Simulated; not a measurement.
**From PBE to G0W0: BaNaLaWO6 (F-43m)**

Wanted: the fundamental gap of BaNaLaWO6 (F-43m) with a many-body correction, and what it costs.

Method: PBE, then G0W0 on it, plane waves, PAW.

### Step 1. Set-up

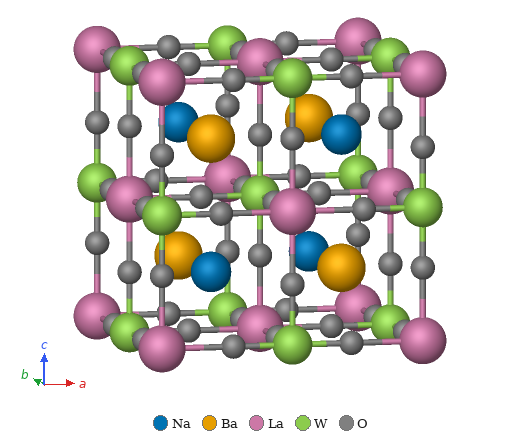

Start, viewed slightly off an axis; sodium blue, barium orange, lanthanum pink, tungsten green, oxygen grey. This picture shows the conventional cell, with its axes. Some periodic images of atoms are drawn too.

The start is the Materials Project's (PBE, PBE+U or r2SCAN) relaxed structure. Spin-orbit coupling is left out unless a step names it.

### Step 2. Relaxing the structure

A relaxation at this level of theory: leftover forces would pass straight into the levels.

This step: DFT, PBE, plane waves, PAW; PAW set soft_1.

The input, input.yaml:

```yaml
crystal:
  lattice:
    - [0.0, 4.32373871, 4.32373871]
    - [4.32373871, 0.0, 4.32373871]
    - [4.32373871, 4.32373871, 0.0]
  atoms:
    - { symbol: Na, position: [0.75, 0.75, 0.75] }
    - { symbol: Ba, position: [0.25, 0.25, 0.25] }
    - { symbol: La, position: [0.0, 0.0, 0.0] }
    - { symbol: W, position: [0.5, 0.5, 0.5] }
    - { symbol: O, position: [0.72623595, 0.27376405, 0.27376405] }
    - { symbol: O, position: [0.27376405, 0.72623595, 0.72623595] }
    - { symbol: O, position: [0.72623595, 0.72623595, 0.27376405] }
    - { symbol: O, position: [0.27376405, 0.27376405, 0.72623595] }
    - { symbol: O, position: [0.27376405, 0.72623595, 0.27376405] }
    - { symbol: O, position: [0.72623595, 0.27376405, 0.72623595] }
kpoints:
  mp_grid: { grid: [4, 4, 4] }
hamiltonian:
  xc: pbe
  pseudopotentials: { kind: paw, paw: { folder: soft_1 } }
scf:
  occupations: { method: fermi_dirac, width: 0.02 }
relax:
  f_tol: 0.02
  max_steps: 60
```

The run is started by

```bash
$ dft run input.yaml --threads 2 --pin off --max-ram 92160MiB --backend cuda --events-out ev --progress --plain --runs-dir out --devices 1 --max-vram 13GiB
```

Numbers of over 12 decimals in the logs are rounded to 6 here.

The program printed:

```text
GPUs: using 1 of 1 available (devices: 1).
Engine: dft, x86_64-unknown-linux-gnu
Pseudopotentials: kind: paw
Pseudopotential: Na, paw, valence charge 9, recommended cutoff 420 eV (normal), soft_1/Na.paw
Pseudopotential: Ba, paw, valence charge 10, recommended cutoff 420 eV (normal), soft_1/Ba.paw
Pseudopotential: La, paw, valence charge 11, recommended cutoff 420 eV (normal), soft_1/La.paw
Pseudopotential: W, paw, valence charge 14, recommended cutoff 420 eV (normal), soft_1/W.paw
Pseudopotential: O, paw, valence charge 6, recommended cutoff 420 eV (normal), soft_1/O.paw
Functional definition: PBE
  parameter kappa = 0.804
  parameter beta = 0.066725
  exchange = pbe_x(kappa = kappa, mu = beta*pi^2/3)
  correlation = pbe_c(beta = beta)
device memory: the entry about to start is reckoned to put 2.5 GiB on a device that reports 46.8 GiB free (of which the cap on the GPU budget leaves the run 13.0 GiB)
GPU FFT provider: cuFFT
GPU libraries: cuBLAS 13.8.2, cuFFT 12.4.0, cuSOLVER 12.3.4
Crystal: 10 atoms, lattice volume = 161.662 Å³
Basis set: ecut = 420 eV, 3143 PW (Γ), exchange–correlation on 90×90×90 points (8 copies of the dense FFT grid, shifted against one another)
Bands: 50, of which v1, the nominal top of the filled ones, is band 40 counted from 1 (39 counted from 0)
Symmetry: 24 space group operations
Space group: F-43m (ITA 216), of the structure as read, at distance tolerance 5.4e-5 Å
k-points: 8 of 64 (time reversal used)
Non-local potential: Na, projectors of the file, l = 0: 3, l = 1: 2, l = 2: 1
Non-local potential: Ba, projectors of the file, l = 0: 3, l = 1: 2, l = 2: 2, l = 3: 2
Non-local potential: La, projectors of the file, l = 0: 3, l = 1: 2, l = 2: 2, l = 3: 3
Non-local potential: W, projectors of the file, l = 0: 3, l = 1: 2, l = 2: 2, l = 3: 1
Non-local potential: O, projectors of the file, l = 0: 2, l = 1: 2, l = 2: 1
PAW form: soft (Blöchl's): semilocal exchange-correlation on the pseudo side does not see the compensation charge
PAW one-centre angular grid: Na, 110 points (default); XC on 64 Gauss nodes
PAW one-centre angular grid: Ba, 194 points (default); XC on 64 Gauss nodes
PAW one-centre angular grid: La, 590 points (default); XC on 64 Gauss nodes
PAW one-centre angular grid: W, 590 points (default); XC on 64 Gauss nodes
PAW one-centre angular grid: O, 110 points (default); XC on 64 Gauss nodes
Initial density: superposition of atomic densities (chi_scale 0.1, normalization cell, long waves kept (reshape's long-wave potential 0.02 eV rms))
Initial wavefunctions: pseudopotential atomic-orbital guess
GPU buffer pool allocated for 91125 grid points (all kernels)
GPU transforms: local potential and band sums: pruned to the plane-wave sphere, on 45×45×45
Functional: x = pbe(κ = 0.804, μ = 0.219515), c = pbe(β = 0.066725)
SCF iter   1: F=—  HF=-27497.587126 eV  |F-HF|=—  |Δ(HF+E_count)|=         —  Δρ=1.00e-1  dr2=5.08e1  ethr=3.10e-3  ⟨swp⟩=9.8  Hψ=1650  notcnv=0
preconditioner: auto → Resta (q_TF=auto, 2.426 Å⁻¹)  ε∞=6.5  [insulator: Δε(μ)=1.174 eV  Ē_g=9.665 eV  σ=0.020 eV  W_gap=1.00  n_scr=50 (ndim 8)  ℏωp=22.6 eV  f_vac=0.000  D(μ)=0.00/eV (n_scr^D=0)  ε∞_Penn≈6.5]
SCF iter   2: F=—  HF=-27490.098991 eV  |F-HF|=—  |Δ(HF+E_count)|=    7.49e0  Δρ=5.32e-2  dr2=1.08e1  ethr=3.10e-3  ⟨swp⟩=4.2  Hψ=1326  notcnv=0  defer=22
SCF iter   3: F=—  HF=-27488.627079 eV  |F-HF|=—  |Δ(HF+E_count)|=    1.47e0  Δρ=2.45e-2  dr2=1.49e0  ethr=3.10e-3  ⟨swp⟩=6.4  Hψ=1444  notcnv=0  defer=20
SCF iter   4: F=—  HF=-27488.223554 eV  |F-HF|=—  |Δ(HF+E_count)|=   4.04e-1  Δρ=6.87e-3  dr2=1.42e-1  ethr=1.87e-3  ⟨swp⟩=6.8  Hψ=1223  notcnv=0  defer=27
SCF iter   5: F=—  HF=-27488.202202 eV  |F-HF|=—  |Δ(HF+E_count)|=   2.14e-2  Δρ=2.97e-3  dr2=2.18e-2  ethr=1.78e-4  ⟨swp⟩=6.0  Hψ=736  notcnv=0  defer=33
SCF iter   6: F=—  HF=-27488.197631 eV  |F-HF|=—  |Δ(HF+E_count)|=   4.57e-3  Δρ=1.35e-3  dr2=3.37e-3  ethr=2.72e-5  ⟨swp⟩=7.2  Hψ=915  notcnv=0  defer=28
SCF iter   7: F=—  HF=-27488.196879 eV  |F-HF|=—  |Δ(HF+E_count)|=   7.52e-4  Δρ=3.41e-4  dr2=4.26e-4  ethr=4.21e-6  ⟨swp⟩=2.4  Hψ=775  notcnv=0  defer=31
SCF iter   8: F=—  HF=-27488.196751 eV  |F-HF|=—  |Δ(HF+E_count)|=   1.28e-4  Δρ=1.20e-4  dr2=4.34e-5  ethr=5.32e-7  ⟨swp⟩=2.5  Hψ=733  notcnv=0  defer=30
SCF iter   9: F=—  HF=-27488.196741 eV  |F-HF|=—  |Δ(HF+E_count)|=   1.01e-5  Δρ=7.54e-5  dr2=1.61e-5  ethr=1.25e-8  ⟨swp⟩=5.0  Hψ=1429  notcnv=0
SCF iter  10: F=-27488.196738 eV  HF=-27488.196738 eV  |F-HF|=1.50e-7  |Δ(HF+E_count)|=   3.24e-6  Δρ=1.19e-5  dr2=4.25e-7  ethr=1.25e-8  ⟨swp⟩=4.0  Hψ=1333  notcnv=0
SCF 1 converged in 10 iterations: F = -27488.196738 eV  dr2 = 4.25e-7
  greatest PAW one-centre occupation: 1.000 electrons in one spin orbital (limit 2), on the W atom at site 3 (counted from 0), in its partial waves of l = 0
relax step   1: F+E_penalty+E_count = -27488.19673802 eV  Δ(F+E_penalty+E_count) = +0.000e0 eV  max|allowed force component| = 5.912e-1 eV/Å  Δτ_max = 0.0000 Å  (10 SCF iters, dr2 threshold 1.00e-5 eV, accepted)
[...]
relax step   2: F+E_penalty+E_count = -27488.22061715 eV  Δ(F+E_penalty+E_count) = -2.388e-2 eV  max|allowed force component| = 2.046e-1 eV/Å  Δτ_max = 0.0202 Å  (5 SCF iters, dr2 threshold 2.18e-5 eV, accepted)
[...]
relax step   3: F+E_penalty+E_count = -27488.22372824 eV  Δ(F+E_penalty+E_count) = -3.111e-3 eV  max|allowed force component| = 1.576e-3 eV/Å  Δτ_max = 0.0050 Å  (4 SCF iters, dr2 threshold 2.62e-6 eV, accepted)
[...]
relax step   4: F+E_penalty+E_count = -27488.22372867 eV  Δ(F+E_penalty+E_count) = -4.279e-7 eV  max|allowed force component| = 1.701e-3 eV/Å  Δτ_max = 0.0000 Å  (4 SCF iters, accepted)
device memory: the entry about to start is reckoned to put 3.1 GiB on a device that reports 49.8 GiB free (of which the cap on the GPU budget leaves the run 13.0 GiB)
NSCF: frozen V_eff on 8 k-points
the band table was solved once a step of the walk had ended and its energy, with any forces and stress, was formed, with the checks that follow a solve (2071 applications of the Hamiltonian). They found nothing against the state; the energy, forces and stress were not computed again (output.eigenvalues in the input reference)
SCF converged after 4 iterations
Free energy (F): -27488.223729 eV
Harris-Foulkes:  -27488.223729 eV  (|F-HF|=6.55e-11)
Internal energy: -27488.223729 eV  (E = F + TS)
E sigma→0 (E₀):  -27488.223729 eV
Fermi energy:    8.631565 eV
--- Per-component energies (eV) ---
  E_band       = -555.231259
  E_kinetic    = 1882.715322
  E_local      = -5600.533909  (includes V_loc(G=0)·N_el)
  E_nonlocal   = 746.273994
  E_hartree    = 2074.646383
  E_xc         = -1075.558299
  E_vxc        = -1099.997124  (∫ρ·V_xc dr)
  E_paw        = -20457.081869  (= ΣΔE_a)
  E_vpaw       = -632.986686  (= ΣTr[D̂ρ^β])
  E_aug_tail   = 0.004663  (compensation charges beyond the density's cutoff)
  E_ewald      = -5058.690013
  E_smearing   = -0.000000  (= −TS)
  E_closure    = 0.000000  (closes the sum)
  Σ components = -27488.223729   (vs F -27488.223729, Δ=0.00e0)
--- Forces (eV/Å), atoms counted from 1 ---
  atom   1  Na    -0.00000000     0.00000000     0.00000000
  atom   2  Ba     0.00000000    -0.00000000     0.00000000
  atom   3  La     0.00000000    -0.00000000     0.00000000
  atom   4  W     -0.00000000     0.00000000     0.00000000
  atom   5  O     -0.00170092     0.00000000    -0.00000000
  atom   6  O      0.00170092    -0.00000000    -0.00000000
  atom   7  O     -0.00000000     0.00000000     0.00170092
  atom   8  O     -0.00000000    -0.00000000    -0.00170092
  atom   9  O     -0.00000000    -0.00170092     0.00000000
  atom  10  O     -0.00000000     0.00170092     0.00000000
  max |Σ_I F_I| component: 2.17e-18 eV/Å
--- Band table (eV; the first three rows and the last of 8) ---
  k-point 0: bands = [... 36 lower, 6.7963, 7.3612, 7.3612, 7.3612, 10.0464, 10.0464, 10.0464, 11.3638, ... 6 higher]
  k-point 1: bands = [... 36 lower, 6.4750, 7.1976, 7.1976, 7.2402, 10.3492, 10.4383, 10.4383, 12.0216, ... 6 higher]
  k-point 2: bands = [... 36 lower, 6.5758, 7.0172, 7.0172, 7.0789, 10.7038, 10.8159, 10.8159, 12.4881, ... 6 higher]
  k-point 7: bands = [... 36 lower, 6.7051, 6.7615, 6.9927, 7.1356, 10.5800, 10.7317, 11.3392, 12.5703, ... 6 higher]
--- Relaxed structure (4 steps of the walk, 4 accepted, 0 SCFs on fresh bases) ---
  F+E_penalty+E_count = -27488.22372867 eV   max|allowed force component| = 1.701e-3 eV/Å
  atoms:
    - { symbol: Na, position: [0.750000, 0.750000, 0.750000] }
    - { symbol: Ba, position: [0.250000, 0.250000, 0.250000] }
    - { symbol: La, position: [0, 0, 0] }
    - { symbol: W, position: [0.500000, 0.500000, 0.500000] }
    - { symbol: O, position: [0.724485, 0.275515, 0.275515] }
    - { symbol: O, position: [0.275515, 0.724485, 0.724485] }
    - { symbol: O, position: [0.724485, 0.724485, 0.275515] }
    - { symbol: O, position: [0.275515, 0.275515, 0.724485] }
    - { symbol: O, position: [0.275515, 0.724485, 0.275515] }
    - { symbol: O, position: [0.724485, 0.275515, 0.724485] }
```

It took 12 s on 1 × NVIDIA H100 80GB HBM3 (shared by 6 runs) with 2 threads of AMD EPYC 7R13 (Zen 3), shared host; peak memory 1 GiB.

Relaxation path:

| step | energy less that of the first step (eV) | largest force component (eV/Å) |
| --- | --- | --- |
| 1 | 0.0000 | 0.5912 |
| 2 | -0.0239 | 0.2046 |
| 3 | -0.0270 | 0.0016 |
| 4 | -0.0270 | 0.0017 |

Forces are held to the 24 operations that the run works with; a distortion that breaks them can't arise in this run.

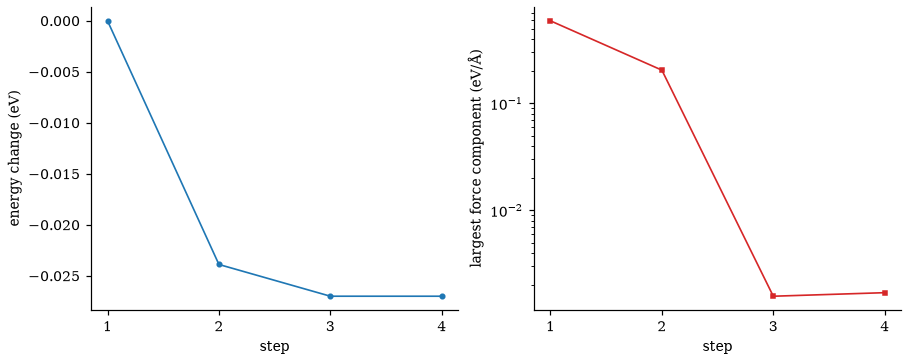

Energy and largest force along the relaxation.

The atoms that moved most (Å):

```csv
atom,dx,dy,dz,length
O7,0.000,0.000,-0.015,0.015
O6,-0.015,0.000,0.000,0.015
O10,0.000,-0.015,0.000,0.015
O8,0.000,0.000,0.015,0.015
O9,0.000,0.015,0.000,0.015
O5,0.015,0.000,0.000,0.015
```

### Step 3. Bands along the symmetry lines

The cheap functional maps the bands first; the places of the edges decide which points the dearer methods must see.

The input, input.yaml:

```yaml
crystal:
  lattice:
    - [0.0, 4.32373871, 4.32373871]
    - [4.32373871, 0.0, 4.32373871]
    - [4.32373871, 4.32373871, 0.0]
  atoms:
    - { symbol: Na, position: [0.75, 0.75, 0.75] }
    - { symbol: Ba, position: [0.25, 0.25, 0.25] }
    - { symbol: La, position: [0.0, 0.0, 0.0] }
    - { symbol: W, position: [0.5, 0.5, 0.5] }
    - { symbol: O, position: [0.7244845028, 0.2755154972, 0.2755154972] }
    - { symbol: O, position: [0.2755154972, 0.7244845028, 0.7244845028] }
    - { symbol: O, position: [0.7244845028, 0.7244845028, 0.2755154972] }
    - { symbol: O, position: [0.2755154972, 0.2755154972, 0.7244845028] }
    - { symbol: O, position: [0.2755154972, 0.7244845028, 0.2755154972] }
    - { symbol: O, position: [0.7244845028, 0.2755154972, 0.7244845028] }
kpoints:
  mp_grid: { grid: [6, 6, 6] }
  band_path:
    path:
      - [[0.0, 0.0, 0.0], [-0.5, -0.5, 0.0], [-0.375, -0.375, 0.25]]
      - [[-0.375, 0.0, 0.375], [0.0, 0.0, 0.0], [0.0, 0.0, 0.5], [-0.5, -0.25, 0.25], [-0.5, -0.5, 0.0]]
    npoints: 10
hamiltonian:
  xc: pbe
  pseudopotentials: { kind: paw, paw: { folder: soft_1 } }
scf:
  occupations: { method: fermi_dirac, width: 0.02 }
  n_extra_bands: 7
output:
  eigenvalues: true
  forces: true
  stress: true
  write_density: true
  write_potential: true
  elf: true
  volumetric_format: npy
```

The program printed:

```text
[...]
GPUs: using 1 of 1 available (devices: 1).
[...]
GPU FFT provider: cuFFT
GPU libraries: cuBLAS 13.8.2, cuFFT 12.4.0, cuSOLVER 12.3.4
Crystal: 10 atoms, lattice volume = 161.662 Å³
Basis set: ecut = 420 eV, 3143 PW (Γ), exchange–correlation on 90×90×90 points (8 copies of the dense FFT grid, shifted against one another)
Bands: 47, of which v1, the nominal top of the filled ones, is band 40 counted from 1 (39 counted from 0)
Symmetry: 24 space group operations
[...]
k-points: 16 of 216 (time reversal used)
[...]
GPU buffer pool allocated for 91125 grid points (all kernels)
[...]
SCF iter   1: F=—  HF=-27497.358726 eV  |F-HF|=—  |Δ(HF+E_count)|=         —  Δρ=1.00e-1  dr2=5.02e1  ethr=3.10e-3  ⟨swp⟩=8.3  Hψ=2895  notcnv=0
[...]
SCF iter  11: F=-27488.223689 eV  HF=-27488.223689 eV  |F-HF|=1.27e-8  |Δ(HF+E_count)|=   8.15e-8  Δρ=4.54e-6  dr2=6.43e-8  ethr=1.25e-10  ⟨swp⟩=24.3  Hψ=8099  notcnv=0
SCF 1 converged in 11 iterations: F = -27488.223689 eV  dr2 = 6.43e-8
[...]
NSCF: frozen V_eff on 62 k-points
SCF converged after 11 iterations
Free energy (F): -27488.223689 eV
[...]
Internal energy: -27488.223689 eV  (E = F + TS)
E sigma→0 (E₀):  -27488.223689 eV
Fermi energy:    8.634064 eV
[...]
--- Forces (eV/Å), atoms counted from 1 ---
  atom   1  Na    -0.00000000     0.00000000     0.00000000
  atom   2  Ba     0.00000000    -0.00000000    -0.00000000
  atom   3  La     0.00000000    -0.00000000    -0.00000000
  atom   4  W     -0.00000000     0.00000000     0.00000000
  atom   5  O     -0.00193780    -0.00000000    -0.00000000
  atom   6  O      0.00193780     0.00000000    -0.00000000
  atom   7  O     -0.00000000     0.00000000     0.00193780
  atom   8  O      0.00000000     0.00000000    -0.00193780
  atom   9  O     -0.00000000    -0.00193780     0.00000000
  atom  10  O     -0.00000000     0.00193780     0.00000000
  max |Σ_I F_I| component: 7.88e-18 eV/Å
--- Stress (GPa, compression-positive) ---
       -1.436754       0.000000      -0.000000
       -0.000000      -1.436754       0.000000
       -0.000000       0.000000      -1.436754
  P = ⅓ Tr σ = -1.4368 GPa (-14.368 kbar)
--- Band table (eV; the first three rows and the last of 16) ---
  k-point 0: bands = [... 36 lower, 6.7962, 7.3611, 7.3611, 7.3611, 10.0465, 10.0465, 10.0465, 11.3639, ... 3 higher]
  k-point 1: bands = [... 36 lower, 6.6121, 7.2814, 7.2814, 7.3036, 10.1923, 10.2467, 10.2467, 11.6890, ... 3 higher]
  k-point 2: bands = [... 36 lower, 6.4999, 7.1097, 7.1097, 7.1675, 10.5192, 10.6266, 10.6266, 12.3354, ... 3 higher]
  k-point 15: bands = [... 36 lower, 6.6310, 6.7949, 6.8855, 7.2281, 10.2820, 11.0086, 11.3401, 12.5514, ... 3 higher]
```

Wall time 14 s (1 × NVIDIA H100 80GB HBM3 (shared by 6 runs) with 2 threads); peak memory 1.1 GiB.

The column dr2 measures how far the density is from self-consistency, as an energy; F and HF (Harris–Foulkes) agree once it is small.

This step gave:

```
pressure             : -1.437 GPa
filled bands         : 40
gap                  : 2.524 eV
valence top at       : Γ
conduction bottom at : X
least direct gap     : 2.545 eV
```

The gap is indirect, with the least direct gap 0.02 eV higher.

The electronic bands at the labelled points (eV, zero at the top of the highest nominally filled band):

```csv
point,band 37,band 38,band 39,band 40,band 41,band 42,band 43,band 44
Γ,-0.56,0.00,0.00,0.00,2.69,2.69,2.69,4.00
X,-0.59,-0.51,-0.51,-0.02,2.52,3.98,3.98,5.14
U,-0.88,-0.70,-0.50,-0.14,2.94,3.76,3.82,5.18
jump to K,-0.88,-0.70,-0.50,-0.14,2.94,3.76,3.82,5.18
Γ,-0.56,0.00,0.00,0.00,2.69,2.69,2.69,4.00
L,-0.79,-0.34,-0.34,-0.28,3.34,3.45,3.45,5.13
W,-0.66,-0.60,-0.37,-0.23,3.22,3.37,3.98,5.21
X,-0.59,-0.51,-0.51,-0.02,2.52,3.98,3.98,5.14
```

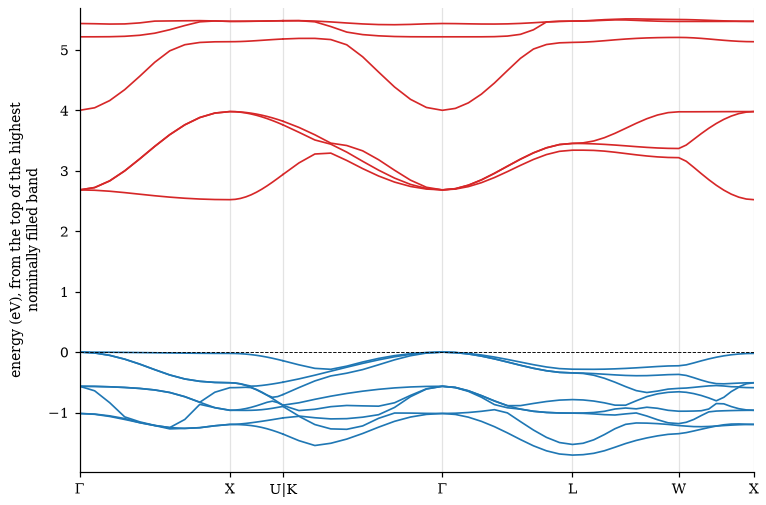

Electronic bands along the path; lines of filled and empty bands in two colours.

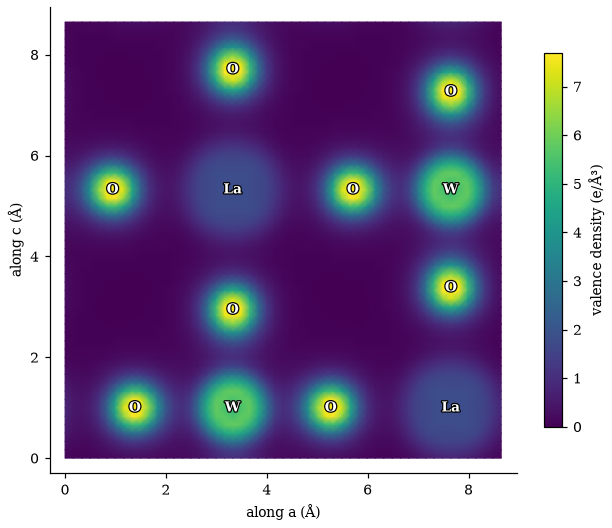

Valence density in the ac plane of the conventional cell at fractional y = 0.000, with atoms of La and W and O within 0.2 Å of it. It is the smooth field of the valence electrons, not physical close to the nuclei. The map starts off the cell's origin, so that atoms lie inside it.

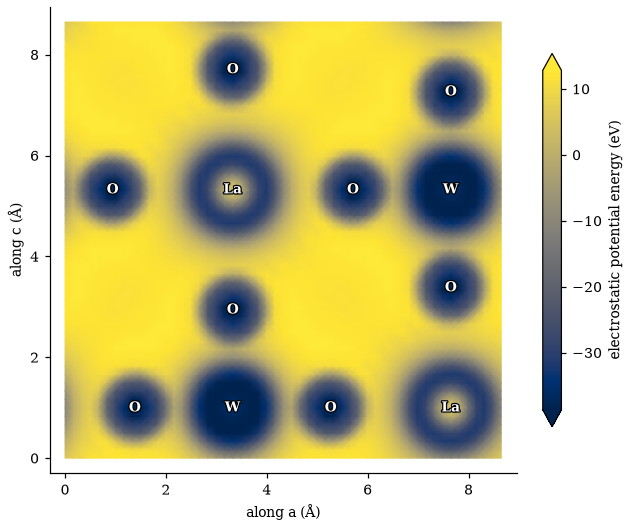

Electrostatic potential energy in the ac plane of the conventional cell at fractional y = 0.000, with atoms of La and W and O within 0.2 Å of it. With pseudopotentials it is smooth inside the atoms' cores, unlike the true potential. The map starts off the cell's origin, so that atoms lie inside it.

(Part 1 of 2 ends here.)

[Paths, hosts, dates, memory and timing lines, banners, echoed tables and standing remarks are left out of the program output.]

[Logs are printed without paths, hosts, clocks, repeated set-up lines and the standing remarks that a program may print on its own settings, such as how far it seeks lower states.]

[Runs of the session that timed out or met a known fault of the program may be left out.]

[Cells called generated may have been cut or substituted from an entry of the Crystallography Open Database or the Materials Project.]

[Hosts, paths, dates, database ids (printed as entryN), source tags and the programs' standing remarks are cut or masked in the printed files.]
